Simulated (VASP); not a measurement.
## Quasiparticle energies of GaAs in VASP

Aim: the quasiparticle gap of GaAs, and what it costs to get it. The cell is of the wurtzite type, one of the forms listed for this formula. The start is a computed cell from the Materials Project.

Calculated with VASP 6.6.1; LDA; plane waves and PAW (As, Ga_d), in the first sound run; inputs show where later runs differ.

## (1) Set-up

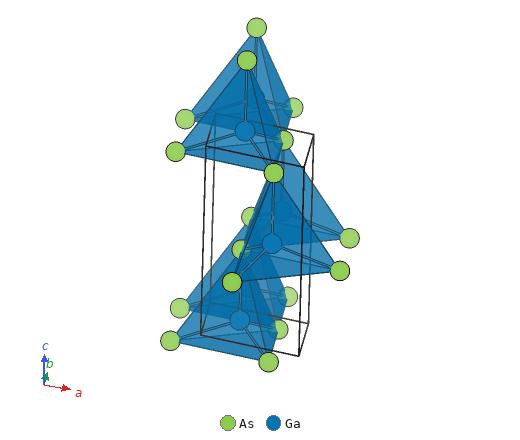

The starting structure, seen slightly off an axis (arsenic green, gallium blue). 1×2×1 cells are drawn. Some periodic images of atoms are drawn too.

## (2) Relaxation

The atoms are relaxed first inside the given cell, which is kept (ISIF = 2), since band edges depend on the positions.

Contents of INCAR:

```
SYSTEM = GaAs
PREC = Accurate
ENCUT = 400
EDIFF = 1E-06
NELM = 100
ISMEAR = 0
SIGMA = 0.05
LREAL = .FALSE.
ALGO = Normal
GGA = CA
NBANDS = 24
LWAVE = .FALSE.
LCHARG = .FALSE.
KPAR = 8
IBRION = 2
NSW = 60
ISIF = 2
EDIFFG = -0.01
```

Contents of POSCAR:

```
GaAs
1.0
    3.9935904432      0.0000000000      0.0000000000
   -1.9967952216      3.4585507761      0.0000000000
    0.0000000000      0.0000000000      6.5861091900
As Ga
2 2
Direct
    0.6666666667      0.3333333333      0.8740159000
    0.3333333333      0.6666666667      0.3740159000
    0.6666666667      0.3333333333      0.4999841000
    0.3333333333      0.6666666667      0.9999841000
```

Contents of KPOINTS:

```
Automatic mesh
0
Gamma
6 6 3
0 0 0
```

PAW data sets: As and Ga_d (PBE family, release 64).

The run is started by

```sh
$ mpirun -np 8 vasp_std
```

Log:

```text
[banner, memory and clock lines left out]
running    8 mpi-ranks, on    1 nodes
 distrk:  each k-point on    1 cores,    8 groups
 distr:  one band on    1 cores,    1 groups

 POSCAR found type information on POSCAR AsGa
 POSCAR found :  2 types and       4 ions
|                                                                             |
|           W    W    AA    RRRRR   N    N  II  N    N   GGGG   !!!           |
|           W    W   A  A   R    R  NN   N  II  NN   N  G    G  !!!           |
|           W    W  A    A  R    R  N N  N  II  N N  N  G       !!!           |
|           W WW W  AAAAAA  RRRRR   N  N N  II  N  N N  G  GGG   !            |
|           WW  WW  A    A  R   R   N   NN  II  N   NN  G    G                |
|           W    W  A    A  R    R  N    N  II  N    N   GGGG   !!!           |
|                                                                             |
|     For optimal performance we recommend to set                             |
|       NCORE = 2 up to number-of-cores-per-socket                            |
|     NCORE specifies how many cores store one orbital (NPAR=cpu/NCORE).      |
|     This setting can greatly improve the performance of VASP for DFT.       |
|     The default, NCORE=1 might be grossly inefficient on modern             |
|     multi-core architectures or massively parallel machines. Do your        |
|     Unfortunately you need to use the default for GW and RPA                |
|     calculations (for HF NCORE is supported but not extensively tested      |
|     yet).                                                                   |
|                                                                             |

|                                                                             |
|               ----> ADVICE to this user running VASP <----                  |
|                                                                             |
|     You enforced a specific xc type in the INCAR file but a different       |
|     [... a line on the potential file left out ...]
|     I HOPE YOU KNOW WHAT YOU ARE DOING!                                     |
|                                                                             |

 LDA part: xc-table for (Slater(with rela. corr.)+CA(PZ))
 , standard interpolation
 POSCAR, INCAR and KPOINTS ok, starting setup
 FFT: planning ... GRIDC
 FFT: planning ... GRID_SOFT
 FFT: planning ... GRID
 WAVECAR not read
 entering main loop
       N       E                     dE             d eps       ncg     rms          rms(c)
DAV:   1     0.213223400229E+03    0.21322E+03   -0.15127E+04   680   0.179E+03
DAV:   2     0.355588282610E+01   -0.20967E+03   -0.20414E+03   736   0.411E+02
DAV:   3    -0.192037443054E+02   -0.22760E+02   -0.22591E+02   840   0.114E+02
DAV:   4    -0.197771638541E+02   -0.57342E+00   -0.57301E+00   800   0.206E+01
DAV:   5    -0.197884021804E+02   -0.11238E-01   -0.11237E-01   848   0.256E+00    0.416E+00
DAV:   6    -0.193620094392E+02    0.42639E+00   -0.74049E-01   976   0.135E+01    0.230E+00
DAV:   7    -0.192802515112E+02    0.81758E-01   -0.28321E-01   808   0.327E+00    0.728E-01
DAV:   8    -0.192745494227E+02    0.57021E-02   -0.44930E-02   824   0.272E+00    0.181E-01
DAV:   9    -0.192742997766E+02    0.24965E-03   -0.48691E-03   872   0.118E+00    0.665E-02
DAV:  10    -0.192742890397E+02    0.10737E-04   -0.52607E-04   824   0.229E-01    0.274E-02
DAV:  11    -0.192743111890E+02   -0.22149E-04   -0.86707E-05   984   0.865E-02    0.108E-02
DAV:  12    -0.192743078012E+02    0.33878E-05   -0.18286E-05   840   0.437E-02    0.673E-03
DAV:  13    -0.192743081354E+02   -0.33420E-06   -0.55289E-06   696   0.901E-03
   1 F= -.19274308E+02 E0= -.19274308E+02  d E =-.192743E+02
 curvature:   0.00 expect dE= 0.000E+00 dE for cont linesearch  0.000E+00
 trial: gam= 0.00000 g(F)=  0.385E-05 g(S)=  0.000E+00 ort = 0.000E+00 (trialstep = 0.100E+01)
 search vector abs. value=  0.385E-05
 reached required accuracy - stopping structural energy minimisation
```

Wall time 2.8 s (8 MPI ranks of Intel Xeon 6975P-C (Granite Rapids), shared host); peak memory 1.3 GiB; 16 s of CPU time.

Lines that name or quote the potential files are left out of all logs, and their timing lines are given in words.

From OUTCAR (step 2):

```text
ion  position               nearest neighbor table
   1  0.667  0.333  0.874-   4 2.45   4 2.45   4 2.45   3 2.46
   2  0.333  0.667  0.374-   3 2.45   3 2.45   3 2.45   4 2.46
   3  0.667  0.333  0.500-   2 2.45   2 2.45   2 2.45   1 2.46
   4  0.333  0.667  1.000-   1 2.45   1 2.45   1 2.45   2 2.46

  LATTYP: Found a hexagonal cell.
 ALAT       =     3.9935904432
 C/A-ratio  =     1.6491699096

 Subroutine GETGRP returns: Found 12 space group operations
 (whereof  6 operations were pure point group operations)

The static configuration has the point symmetry C_3v.
 The point group associated with its full space group is C_6v.

 Found     14 irreducible k-points:

   k-points           NKPTS =     14   k-points in BZ     NKDIM =     14   number of bands    NBANDS=     24

   dimension x,y,z NGX =    28 NGY =   28 NGZ =   48
   dimension x,y,z NGXF=    56 NGYF=   56 NGZF=   96

   ENCUT  =  400.0 eV  29.40 Ry    5.42 a.u.   6.51  6.51 10.74*2*pi/ulx,y,z

   NELECT =      36.0000    total number of electrons

 k-points in reciprocal lattice and weights: Automatic mesh
   0.00000000  0.00000000  0.00000000       0.009
   0.16666667  0.00000000  0.00000000       0.056
   0.33333333  0.00000000  0.00000000       0.056
   0.50000000  0.00000000  0.00000000       0.028
   0.16666667  0.16666667  0.00000000       0.056
   0.33333333  0.16666667  0.00000000       0.111
   0.33333333  0.33333333  0.00000000       0.019
   0.00000000  0.00000000  0.33333333       0.019
   0.16666667  0.00000000  0.33333333       0.111
[...]
0.33333333  0.16666667  0.33333333       0.222
   0.33333333  0.33333333  0.33333333       0.037

 average (electrostatic) potential at core
       1 -50.1854       2 -50.1854       3 -66.1186       4 -66.1186

 E-fermi :   3.8331

 k-point     1 :       0.0000    0.0000    0.0000
  band No.  band energies     occupation
    ...
     14       2.4266      2.00000
     15       2.4266      2.00000
     16       3.4946      2.00000
     17       3.6844      1.99997
     18       3.6844      1.99997
     19       3.9760      0.00005
     20       4.2499      0.00000
     21       7.0918      0.00000
     22       7.0918      0.00000
     23       7.4545      0.00000
    ...

 k-point     2 :       0.1667    0.0000    0.0000
  band No.  band energies     occupation
    ...
     14       0.6129      2.00000
     15       1.3076      2.00000
     16       1.9278      2.00000
     17       3.1069      2.00000
     18       3.3192      2.00000
     19       5.3594      0.00000
     20       5.6391      0.00000
     21       7.2167      0.00000
     22       7.6767      0.00000
     23       7.8377      0.00000
    ...

 k-point     3 :       0.3333    0.0000    0.0000
  band No.  band energies     occupation
    ...
     14      -1.0432      2.00000
     15      -0.5968      2.00000
     16       1.2218      2.00000
     17       2.0195      2.00000
     18       2.7074      2.00000
     19       5.0919      0.00000
     20       5.9403      0.00000
     21       7.5621      0.00000
     22       8.1806      0.00000
     23       8.3144      0.00000
    ...

  Total       -1.2411212     -1.2411212     -1.3226243      0.0000000      0.0000000      0.0000000
  in kB      -21.8593965    -21.8593965    -23.2948801      0.0000000      0.0000000      0.0000000
  external PRESSURE =     -22.3378910 kB  Pullay stress =       0.0000000 kB

  energy-cutoff  :      400.00
  volume of cell :       90.97
      direct lattice vectors                 reciprocal lattice vectors
     3.993590443  0.000000000  0.000000000     0.250401240  0.144569223  0.000000000
    -1.996795222  3.458550776  0.000000000     0.000000000  0.289138447  0.000000000
     0.000000000  0.000000000  6.586109190     0.000000000  0.000000000  0.151834713

 POSITION                                       TOTAL-FORCE (eV/Angst)
 -----------------------------------------------------------------------------------
      1.99680      1.15285      5.75636         0.000000      0.000000     -0.004465
     -0.00000      2.30570      2.46331         0.000000      0.000000     -0.004465
      1.99680      1.15285      3.29295        -0.000000      0.000000      0.004465
     -0.00000      2.30570      6.58600        -0.000000     -0.000000      0.004465
 -----------------------------------------------------------------------------------
    total drift:                               -0.000000     -0.000000      0.000255

  FREE ENERGIE OF THE ION-ELECTRON SYSTEM (eV)
  ---------------------------------------------------
  free  energy   TOTEN  =       -19.2743081354 eV

  energy  without entropy=      -19.2743079859  energy(sigma->0) =      -19.27430806

 reached required accuracy - stopping structural energy minimisation

[... 3 further parts left out ...]
```

The PAW data sets were made with PBE, though LDA sets exist; this is a small mismatch. The run keeps the 12 symmetry operations of its start, so it cannot find a distortion of lower symmetry.

No atom moved by 0.005 Å in the relaxation.

Numbers from this step:

* free energy (TOTEN): -19.27 eV
* Fermi energy: 3.833 eV
* pressure: -2.234 GPa

At LDA, with these data sets, the largest force is down to 0.0045 eV/Å.

## (3) Ground state

This step: LDA; plane waves and PAW (As_GW, Ga_d_GW) (VASP 6.6.1).

The orbitals come from a self-consistent LDA run with a tight EDIFF and a narrow smearing. KPOINTS_OPT adds the bands along a path, which shows whether the mesh holds the band edges.

Contents of INCAR:

```
SYSTEM = GaAs
PREC = Accurate
ENCUT = 430
EDIFF = 1E-08
NELM = 100
ISMEAR = 0
SIGMA = 0.01
LREAL = .FALSE.
ALGO = Normal
GGA = CA
NBANDS = 24
LORBIT = 11
LWAVE = .TRUE.
LCHARG = .FALSE.
KPAR = 2
```

POSCAR is that of step 2.

Contents of KPOINTS:

```
Automatic mesh
0
Gamma
3 3 2
0 0 0
```

Contents of KPOINTS_OPT:

```
Line mode
12
Line-mode
Reciprocal
  0.00000000   0.00000000   0.00000000 GAMMA
  0.50000000   0.00000000   0.00000000 M

  0.50000000   0.00000000   0.00000000 M
  0.33333333   0.33333333   0.00000000 K

  0.33333333   0.33333333   0.00000000 K
  0.00000000   0.00000000   0.00000000 GAMMA

  0.00000000   0.00000000   0.00000000 GAMMA
  0.00000000   0.00000000   0.50000000 A

  0.00000000   0.00000000   0.50000000 A
  0.50000000   0.00000000   0.50000000 L

  0.50000000   0.00000000   0.50000000 L
  0.33333333   0.33333333   0.50000000 H

  0.33333333   0.33333333   0.50000000 H
  0.00000000   0.00000000   0.50000000 A

  0.50000000   0.00000000   0.50000000 L
  0.50000000   0.00000000   0.00000000 M

  0.33333333   0.33333333   0.00000000 K
  0.33333333   0.33333333   0.50000000 H
```

The projector-augmented-wave data sets are As_GW and Ga_d_GW (LDA family, release 64).

The run is started by

```sh
$ mpirun -np 8 vasp_std
```

Log:

```text
[banner, memory and clock lines left out]
running    8 mpi-ranks, on    1 nodes
 distrk:  each k-point on    4 cores,    2 groups
 distr:  one band on    1 cores,    4 groups

 POSCAR found type information on POSCAR AsGa
 POSCAR found :  2 types and       4 ions
 [... a notice as in an earlier step ...]

 LDA part: xc-table for (Slater(with rela. corr.)+CA(PZ))
 , standard interpolation
 POSCAR, INCAR and KPOINTS ok, starting setup
 FFT: planning ... GRIDC
 FFT: planning ... GRID_SOFT
 FFT: planning ... GRID
 WAVECAR not read
 entering main loop
       N       E                     dE             d eps       ncg     rms          rms(c)
DAV:   1     0.315457819111E+03    0.31546E+03   -0.16755E+04   288   0.162E+03
DAV:   2     0.908739150575E+01   -0.30637E+03   -0.29982E+03   328   0.421E+02
DAV:   3    -0.178278125998E+02   -0.26915E+02   -0.26746E+02   384   0.150E+02
DAV:   4    -0.191316475303E+02   -0.13038E+01   -0.13032E+01   424   0.335E+01
DAV:   5    -0.191600191199E+02   -0.28372E-01   -0.28371E-01   432   0.399E+00    0.603E+00
DAV:   6    -0.187137086440E+02    0.44631E+00   -0.81510E-01   424   0.155E+01    0.340E+00
DAV:   7    -0.186171333769E+02    0.96575E-01   -0.30985E-01   408   0.348E+00    0.973E-01
DAV:   8    -0.186105501643E+02    0.65832E-02   -0.15507E-02   424   0.994E-01    0.156E-01
DAV:   9    -0.186104229541E+02    0.12721E-03   -0.26013E-03   344   0.468E-01    0.433E-02
DAV:  10    -0.186104853169E+02   -0.62363E-04   -0.15669E-04   400   0.810E-02    0.952E-03
DAV:  11    -0.186104880504E+02   -0.27336E-05   -0.97789E-06   440   0.226E-02    0.329E-03
DAV:  12    -0.186104885166E+02   -0.46619E-06   -0.17781E-06   472   0.795E-03    0.134E-03
DAV:  13    -0.186104884102E+02    0.10646E-06   -0.39627E-07   352   0.490E-03    0.177E-04
DAV:  14    -0.186104884135E+02   -0.33315E-08   -0.41159E-08   312   0.155E-03
   1 F= -.18610488E+02 E0= -.18610488E+02  d E =-.526705E-27
 Start KPOINTS_OPT (optional k-point list driver)
k-point batch [1-6\108]
       N       E                     dE             ncg
DAV:   1     0.553782453448E+03   -0.64703E+03      288
DAV:   2    -0.125365028865E+04   -0.18074E+04      328
DAV:   3    -0.141851832047E+04   -0.16487E+03      384
DAV:   4    -0.142606728256E+04   -0.75490E+01      376
DAV:   5    -0.142634519255E+04   -0.27791E+00      456
DAV:   6    -0.142635274838E+04   -0.75558E-02      376
DAV:   7    -0.142635306340E+04   -0.31502E-03      456
DAV:   8    -0.142635307429E+04   -0.10894E-04      384
DAV:   9    -0.142635307479E+04   -0.49313E-06      448
DAV:  10    -0.142635307480E+04   -0.13918E-07      296
DAV:  11    -0.142635307480E+04    0.30468E-09      288
[...]
k-point batch [103-108\108]
       N       E                     dE             ncg
DAV:   1     0.464171932714E+03   -0.60863E+04      288
DAV:   2    -0.137764199170E+04   -0.18418E+04      344
DAV:   3    -0.153489441650E+04   -0.15725E+03      376
DAV:   5    -0.154313484893E+04   -0.13483E+00      424
DAV:   6    -0.154313886110E+04   -0.40122E-02      368
DAV:   7    -0.154313898716E+04   -0.12606E-03      424
DAV:   8    -0.154313899103E+04   -0.38772E-05      392
DAV:   9    -0.154313899119E+04   -0.15890E-06      440
DAV:  10    -0.154313899119E+04   -0.11892E-08      224
 writing wavefunctions
```

Elapsed: 9.6 s, on 8 MPI ranks; peak memory 1.1 GiB; 65 s of CPU time.

From OUTCAR (step 3):

```text
 Found      6 irreducible k-points:

   k-points           NKPTS =      6   k-points in BZ     NKDIM =      6   number of bands    NBANDS=     24

   ENCUT  =  430.0 eV  31.60 Ry    5.62 a.u.   6.75  6.75 11.14*2*pi/ulx,y,z

   NELECT =      36.0000    total number of electrons

 E-fermi :   3.8798

 k-point     1 :       0.0000    0.0000    0.0000
  band No.  band energies     occupation
    ...
     14       2.5435      2.00000
     15       2.5435      2.00000
     16       3.6045      2.00000
     17       3.8054      2.00000
     18       3.8054      2.00000
     19       4.0605      0.00000
     20       4.3101      0.00000
     21       7.1747      0.00000
     22       7.1747      0.00000
     23       7.5220      0.00000
    ...

 k-point     2 :       0.3333   -0.0000    0.0000
  band No.  band energies     occupation
    ...
     14      -0.9438      2.00000
     15      -0.4983      2.00000
     16       1.3342      2.00000
     17       2.1251      2.00000
     18       2.8228      2.00000
     19       5.1664      0.00000
     20       6.0337      0.00000
     21       7.6410      0.00000
     22       8.2698      0.00000
     23       8.3975      0.00000
    ...

  Total       -0.3995566     -0.3995566     -2.1607906      0.0000000      0.0000000      0.0000000
  in kB       -7.0372391     -7.0372391    -38.0571839      0.0000000      0.0000000      0.0000000
  external PRESSURE =     -17.3772207 kB  Pullay stress =       0.0000000 kB

  energy-cutoff  :      430.00
  volume of cell :       90.97
      direct lattice vectors                 reciprocal lattice vectors
     3.993590443  0.000000000  0.000000000     0.250401240  0.144569223  0.000000000
    -1.996795222  3.458550776  0.000000000     0.000000000  0.289138447  0.000000000
     0.000000000  0.000000000  6.586109190     0.000000000  0.000000000  0.151834713

 POSITION                                       TOTAL-FORCE (eV/Angst)
 -----------------------------------------------------------------------------------
      1.99680      1.15285      5.75636        -0.000000     -0.000000     -0.045916
     -0.00000      2.30570      2.46331         0.000000      0.000000     -0.045916
      1.99680      1.15285      3.29295         0.000000     -0.000000      0.045916
     -0.00000      2.30570      6.58600        -0.000000      0.000000      0.045916
 -----------------------------------------------------------------------------------
    total drift:                                0.000000      0.000000      0.000695

  FREE ENERGIE OF THE ION-ELECTRON SYSTEM (eV)
  ---------------------------------------------------
  free  energy   TOTEN  =       -18.6104884135 eV

  energy  without entropy=      -18.6104884135  energy(sigma->0) =      -18.61048841

 total charge
# of ion       s       p       d       tot
------------------------------------------
    1        1.183   1.602   0.029   2.814
    2        1.183   1.602   0.029   2.814
    3        0.865   0.814   9.946  11.625
    4        0.865   0.814   9.946  11.625
--------------------------------------------------
tot          4.095   4.832  19.951  28.878

[... 5 parts as in an earlier step ...]

[... 6 further parts left out ...]
```

This step gave:

| Quantity | Value |
| --- | --- |
| free energy (TOTEN) | -18.61 eV |
| Fermi energy | 3.880 eV |
| pressure | -1.738 GPa |
| least gap on mesh and path | 0.2551 eV |
| least direct gap on mesh and path | 0.2551 eV |

The highest empty bands on the path are converged less tightly, to about 0.1 eV. The electronic bands at the labelled points (eV, zero at the valence-band top; v1 is the highest filled band, c1 the lowest empty one):

```tsv
point	v4	v3	v2	v1	c1	c2	c3	c4
Γ	-1.26	-0.20	0.00	0.00	0.26	0.50	3.37	3.37
M	-4.17	-2.75	-2.48	-1.24	1.15	2.14	3.65	4.46
K	-4.60	-3.12	-3.12	-2.87	2.05	4.61	4.61	6.12
Γ	-1.26	-0.20	0.00	0.00	0.26	0.50	3.37	3.37
A	-0.72	-0.72	-0.72	-0.72	1.24	1.24	4.19	4.19
L	-2.25	-2.25	-2.12	-2.12	1.11	1.11	2.78	2.78
H	-3.91	-3.91	-1.78	-1.78	1.91	1.91	4.58	4.58
A	-0.72	-0.72	-0.72	-0.72	1.24	1.24	4.19	4.19
jump to L	-2.25	-2.25	-2.12	-2.12	1.11	1.11	2.78	2.78
M	-4.17	-2.75	-2.48	-1.24	1.15	2.14	3.65	4.46
jump to K	-4.60	-3.12	-3.12	-2.87	2.05	4.61	4.61	6.12
H	-3.91	-3.91	-1.78	-1.78	1.91	1.91	4.58	4.58
```

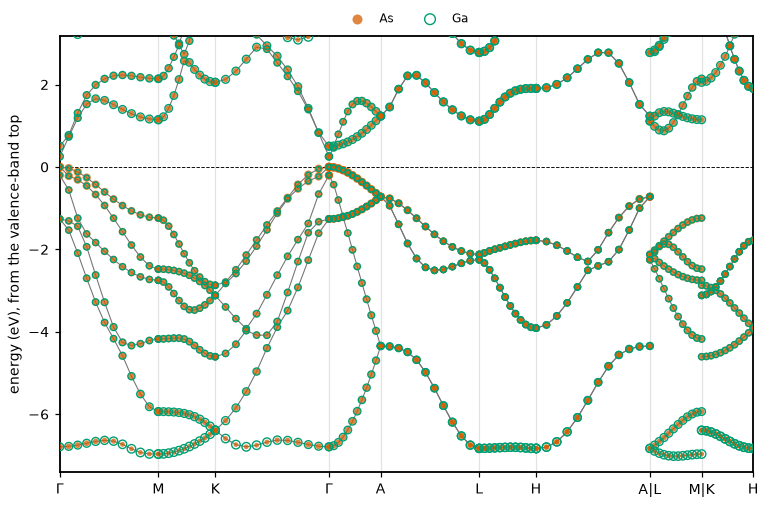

Electronic bands along the path; dots are coloured as in the legend, and their area grows with the weight.

The cell has a gap of 0.255 eV on mesh and path. Spin-orbit coupling is left out, which can shift or reorder these edges.

(Part 1 of 3 ends here.)

[Lines on the potential files, build, host, timing and source positions are cut from VASP's logs without a mark.]

[Logs are printed without paths, hosts, clocks, repeated set-up lines and the standing remarks that a program may print on its own settings, such as how far it seeks lower states.]

[Hosts, paths, dates, database ids (printed as entryN), source tags and the programs' standing remarks are cut or masked in the printed files.]

[Pressures printed for these runs are not shown converged in the cutoff: they can be off by several GPa and have the wrong sign.]

[In band tables of VASP the shares of atoms and orbitals are scaled to a sum of 1 inside the atoms' spheres.]
